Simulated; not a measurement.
## Molecular dynamics, with input and output: CH3BrO2Zn (part 1 of 2)

- system: CH3BrO2Zn
- method: RKS revPBE/def2-SVP

The geometry comes from this level: PBE0-D4/def2-TZVP.

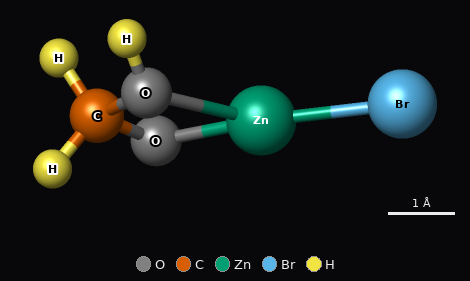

The input geometry (ball-and-stick view, seen at a tilt). Sticks mark near contacts.

## Results in brief

```csv
quantity,value
outcome,finished
mean temperature over the second half,378 K
trajectory,"20 steps, 20 fs"
ensemble,nvt_nose_hoover
temperature in the input,500 K
time step,1 fs
potential energy (last step),−123617.2897 eV
SCF solution under orbital rotations (last step),stable
largest force (length of the vector) (last step),1.548 eV/Å
dipole moment (last step),3.75 D
hardware,"4 threads of Arm Neoverse V1, 23 GiB of memory available, shared host"
wall time,36 s (CPU time 2.2 min)
peak memory,0.46 GiB
```

## Notes

So short a trajectory is not equilibrated.

## The input
```yaml
crystal:
  periodic: [false, false, false]
  atoms:
    - {symbol: O, position_ang: [0.064116, 0.661350, 0.725791]}
    - {symbol: C, position_ang: [0.615386, -0.677006, 0.526518]}
    - {symbol: O, position_ang: [0.396078, -0.990870, -0.773302]}
    - {symbol: Zn, position_ang: [-0.585171, 0.429335, -1.395785]}
    - {symbol: Br, position_ang: [-1.821755, 1.847236, -2.603266]}
    - {symbol: H, position_ang: [-0.464338, 0.713309, 1.527729]}
    - {symbol: H, position_ang: [1.685438, -0.622264, 0.766307]}
    - {symbol: H, position_ang: [0.110245, -1.361091, 1.226008]}
basis:
  gaussian: {orbitals: def2-SVP}
hamiltonian: {xc: {name: revPBE}}
md: {timestep: 1 fs, n_steps: 20, ensemble: nvt_nose_hoover, temperature: 500, initial_velocities: maxwell_boltzmann, seed: 231}
```

Launched with:
```bash
dft run in.yaml --threads 4 --pin off --events-out ev --progress --plain --max-ram 10444MiB
```

## Output
```
Functional definition: revPBE
  name "revPBE"
  cite "Zhang & Yang, Phys. Rev. Lett. 80, 890 (1998) doi:10.1103/PhysRevLett.80.890"
  cite "Perdew, Burke & Ernzerhof, Phys. Rev. Lett. 77, 3865 (1996) doi:10.1103/PhysRevLett.77.3865"
  parameter kappa = 1.245
  parameter beta = 0.06672455060314922
  exchange = pbe_x(kappa = kappa, mu = beta*pi^2/3)
  correlation = pbe_c(beta = beta)
1321 factors; their error is unknown
mean field evaluation 1: about -123607.7989 eV, gradient 7.4e1 eV
mean field evaluation 2: about -123528.0658 eV, gradient 1.9e2 eV
mean field evaluation 4: about -123616.8766 eV, gradient 1.9e1 eV
mean field evaluation 8: about -123617.4808 eV, gradient 1.9e-1 eV
mean field evaluation 16: about -123617.3828 eV, gradient 7.9e-4 eV
mean field -123617.38280193 eV, -4542.8550270993 hartree, gradient 2.1e-5 eV, S^2 0.000000; 0 other end points of the search recorded, 0 dependent functions left out
the calculation of the forces begins
reference -123617.38285727 eV, -4542.8550291330 hartree; 45, 45 occupied and 75, 75 virtual orbitals, 1321 factors
md step     0: t =     0.00 fs  T =   500.0 K  F+E_penalty+E_count = -123617.38280193 eV  E_kin = 0.387780 eV  conserved = -123616.99502193 eV  (28 SCF iters)
these checks for a lower state are left out or cut short: starts, cluster_reference, orbital_swaps, neighbouring_geometries, increment
1321 factors; their error is unknown
mean field -123617.38326327 eV, -4542.8550440534 hartree, gradient 1.2e-5 eV, S^2 0.000000; 0 other end points of the search recorded, 0 dependent functions left out
[... from here on the field's lines of each further geometry are left out, up to the last ...]
md step     1: t =     1.00 fs  T =   499.0 K  F+E_penalty+E_count = -123617.38326327 eV  E_kin = 0.387042 eV  conserved = -123616.99622092 eV  (29 SCF iters)
md step     2: t =     2.00 fs  T =   464.8 K  F+E_penalty+E_count = -123617.35684133 eV  E_kin = 0.360496 eV  conserved = -123616.99634600 eV  (29 SCF iters)
md step     3: t =     3.00 fs  T =   396.1 K  F+E_penalty+E_count = -123617.30204366 eV  E_kin = 0.307233 eV  conserved = -123616.99481717 eV  (29 SCF iters)
md step     4: t =     4.00 fs  T =   320.4 K  F+E_penalty+E_count = -123617.24153706 eV  E_kin = 0.248514 eV  conserved = -123616.99304594 eV  (30 SCF iters)
md step     5: t =     5.00 fs  T =   270.4 K  F+E_penalty+E_count = -123617.20214707 eV  E_kin = 0.209749 eV  conserved = -123616.99244989 eV  (30 SCF iters)
md step     6: t =     6.00 fs  T =   258.1 K  F+E_penalty+E_count = -123617.19328848 eV  E_kin = 0.200207 eV  conserved = -123616.99317911 eV  (30 SCF iters)
md step     7: t =     7.00 fs  T =   271.4 K  F+E_penalty+E_count = -123617.20449810 eV  E_kin = 0.210490 eV  conserved = -123616.99417066 eV  (30 SCF iters)
md step     8: t =     8.00 fs  T =   293.1 K  F+E_penalty+E_count = -123617.22138536 eV  E_kin = 0.227287 eV  conserved = -123616.99434959 eV  (30 SCF iters)
md step     9: t =     9.00 fs  T =   319.0 K  F+E_penalty+E_count = -123617.24101461 eV  E_kin = 0.247378 eV  conserved = -123616.99400530 eV  (30 SCF iters)
md step    10: t =    10.00 fs  T =   353.5 K  F+E_penalty+E_count = -123617.26776256 eV  E_kin = 0.274165 eV  conserved = -123616.99411258 eV  (31 SCF iters)
md step    11: t =    11.00 fs  T =   393.6 K  F+E_penalty+E_count = -123617.29945828 eV  E_kin = 0.305238 eV  conserved = -123616.99491558 eV  (30 SCF iters)
md step    12: t =    12.00 fs  T =   424.4 K  F+E_penalty+E_count = -123617.32402344 eV  E_kin = 0.329132 eV  conserved = -123616.99579848 eV  (31 SCF iters)
md step    13: t =    13.00 fs  T =   430.7 K  F+E_penalty+E_count = -123617.32883010 eV  E_kin = 0.334041 eV  conserved = -123616.99592684 eV  (30 SCF iters)
md step    14: t =    14.00 fs  T =   410.5 K  F+E_penalty+E_count = -123617.31224884 eV  E_kin = 0.318360 eV  conserved = -123616.99526432 eV  (31 SCF iters)
md step    15: t =    15.00 fs  T =   375.7 K  F+E_penalty+E_count = -123617.28418914 eV  E_kin = 0.291416 eV  conserved = -123616.99438102 eV  (31 SCF iters)
md step    16: t =    16.00 fs  T =   343.8 K  F+E_penalty+E_count = -123617.25834070 eV  E_kin = 0.266611 eV  conserved = -123616.99356601 eV  (31 SCF iters)
md step    17: t =    17.00 fs  T =   330.4 K  F+E_penalty+E_count = -123617.24730890 eV  E_kin = 0.256249 eV  conserved = -123616.99312535 eV  (31 SCF iters)
md step    18: t =    18.00 fs  T =   342.3 K  F+E_penalty+E_count = -123617.25697287 eV  E_kin = 0.265490 eV  conserved = -123616.99379513 eV  (29 SCF iters)
md step    19: t =    19.00 fs  T =   366.9 K  F+E_penalty+E_count = -123617.27704884 eV  E_kin = 0.284562 eV  conserved = -123616.99507755 eV  (31 SCF iters)
the calculation of the forces begins
reference -123617.28971685 eV, -4542.8516062858 hartree; 45, 45 occupied and 75, 75 virtual orbitals, 1321 factors
1321 factors; their error is unknown
mean field evaluation 192: about -123617.2896 eV, gradient 1.3e-1 eV
mean field -123617.28966093 eV, -4542.8516042310 hartree, gradient 1.7e-5 eV, S^2 0.000000; 1 other end points of the search recorded, 0 dependent functions left out
the calculation of the forces begins
reference -123617.28971685 eV, -4542.8516062858 hartree; 45, 45 occupied and 75, 75 virtual orbitals, 1321 factors
md step    20: t =    20.00 fs  T =   383.6 K  F+E_penalty+E_count = -123617.28966093 eV  E_kin = 0.297498 eV  conserved = -123616.99506449 eV  (29 SCF iters)
```

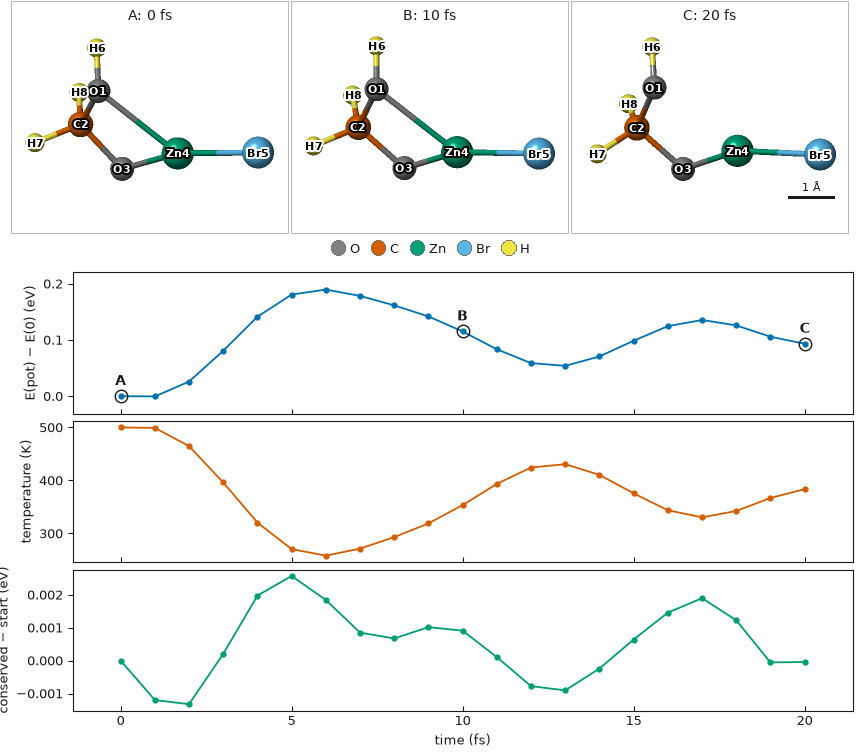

Frames of the molecular dynamics (ball-and-stick, seen at a tilt) above the curves, on which the letters mark them. The trajectory kept here has 21 frames over 20 fs. The temperature starts at 500 K, ranges from 258 to 500 K and averages 378 K over the second half. The potential energy ends 0.093 eV above its first value. The conserved quantity stays within 0.0039 eV. After an unweighted best fit of the last frame on the first, the root-mean-square displacement is 0.14 Å.

```
Total energy: -123617.28971685 eV, -4542.8516062858 hartree
Atom 0 at     0.093988     0.624030     0.843270 Å, force     0.203865    -1.242088     0.432995 eV/Å
Atom 1 at     0.731895    -0.705018     0.507215 Å, force    -0.106489     0.214463    -1.529242 eV/Å
Atom 2 at     0.384421    -1.013602    -0.789362 Å, force    -0.247846    -0.056207    -0.044205 eV/Å
Atom 3 at    -0.609351     0.435162    -1.346701 Å, force    -0.338626     0.348706    -0.297274 eV/Å
Atom 4 at    -1.829296     1.863657    -2.658531 Å, force     0.142846    -0.169221     0.200731 eV/Å
Atom 5 at    -0.428078     0.428923     1.649023 Å, force    -0.178587     0.405915    -0.082991 eV/Å
Atom 6 at     1.815441    -0.545774     0.516601 Å, force     0.707094     0.169247     0.666757 eV/Å
Atom 7 at     0.432664    -1.545893     1.171871 Å, force    -0.182258     0.329185     0.653228 eV/Å
Dipole moment:     0.091379    -0.202397     0.748669 e Å
```

## Trajectory as extended XYZ (Å, eV, eV/Å), 21 frames, from step=0 to step=20
```
8
Properties=species:S:1:pos:R:3:forces:R:3 step=0 time_fs=0.0 energy=-123617.38280 temperature=500.0
O     0.0641    0.6613    0.7258    0.2237   0.6114  -0.3562
C     0.6154   -0.6770    0.5265   -0.1157  -0.0086  -0.2706
O     0.3961   -0.9909   -0.7733    0.2230  -0.6010  -0.4797
Zn   -0.5852    0.4293   -1.3958   -0.1386   0.1917  -0.0884
Br   -1.8218    1.8472   -2.6033   -0.2142   0.2328  -0.2290
H    -0.4643    0.7133    1.5277   -0.4248   0.0358   0.6400
H     1.6854   -0.6223    0.7663    0.6883  -0.0281   0.2433
H     0.1102   -1.3611    1.2260   -0.2417  -0.4340   0.5405
8
Properties=species:S:1:pos:R:3:forces:R:3 step=1 time_fs=1.0 energy=-123617.38326 temperature=499.0
O     0.0654    0.6547    0.7321    0.1241   0.8686  -0.3523
C     0.6237   -0.6780    0.5180   -0.0600  -0.0959   0.4829
O     0.3896   -0.9837   -0.7752    0.4418  -0.8565  -0.4075
Zn   -0.5853    0.4280   -1.3926   -0.2924   0.4288  -0.1783
Br   -1.8221    1.8480   -2.6060   -0.1774   0.1880  -0.1913
H    -0.4724    0.7240    1.5314   -0.2668  -0.0870   0.4747
H     1.7007   -0.6196    0.7842    0.3410  -0.0496  -0.0385
H     0.1207   -1.3490    1.2479   -0.1103  -0.3963   0.2104
8
Properties=species:S:1:pos:R:3:forces:R:3 step=2 time_fs=2.0 energy=-123617.35684 temperature=464.8
O     0.0667    0.6485    0.7383   -0.1231   1.1226  -0.1263
C     0.6320   -0.6791    0.5099    0.0201  -0.2330   1.2861
O     0.3833   -0.9770   -0.7774    0.6622  -1.1032  -0.3078
Zn   -0.5854    0.4267   -1.3895   -0.4490   0.6683  -0.2688
Br   -1.8225    1.8489   -2.6088   -0.1419   0.1445  -0.1546
H    -0.4831    0.7338    1.5396    0.0397  -0.2284   0.0940
H     1.7193   -0.6174    0.8017   -0.0703  -0.0740  -0.3332
H     0.1300   -1.3406    1.2718    0.0623  -0.2968  -0.1894
8
Properties=species:S:1:pos:R:3:forces:R:3 step=3 time_fs=3.0 energy=-123617.30204 temperature=396.1
O     0.0679    0.6430    0.7443   -0.3628   1.3367   0.1102
C     0.6403   -0.6803    0.5029    0.0571  -0.3460   1.9773
O     0.3775   -0.9710   -0.7798    0.8732  -1.3322  -0.1892
Zn   -0.5856    0.4256   -1.3864   -0.6012   0.8985  -0.3570
Br   -1.8229    1.8497   -2.6116   -0.1080   0.1034  -0.1190
H    -0.4934    0.7414    1.5487    0.3394  -0.3635  -0.2749
H     1.7372   -0.6159    0.8161   -0.4094  -0.0903  -0.5911
H     0.1400   -1.3351    1.2938    0.2118  -0.2067  -0.5562
8
Properties=species:S:1:pos:R:3:forces:R:3 step=4 time_fs=4.0 energy=-123617.24154 temperature=320.4
O     0.0690    0.6383    0.7505   -0.4712   1.4727   0.2000
C     0.6486   -0.6819    0.4974    0.0162  -0.3931   2.4389
O     0.3722   -0.9658   -0.7823    1.0647  -1.5343  -0.0579
Zn   -0.5859    0.4246   -1.3833   -0.7411   1.1074  -0.4397
Br   -1.8233    1.8506   -2.6144   -0.0764   0.0655  -0.0850
H    -0.5004    0.7455    1.5552    0.5092  -0.4621  -0.4632
H     1.7511   -0.6153    0.8248   -0.6007  -0.0909  -0.7762
H     0.1520   -1.3316    1.3106    0.2993  -0.1652  -0.8169
```
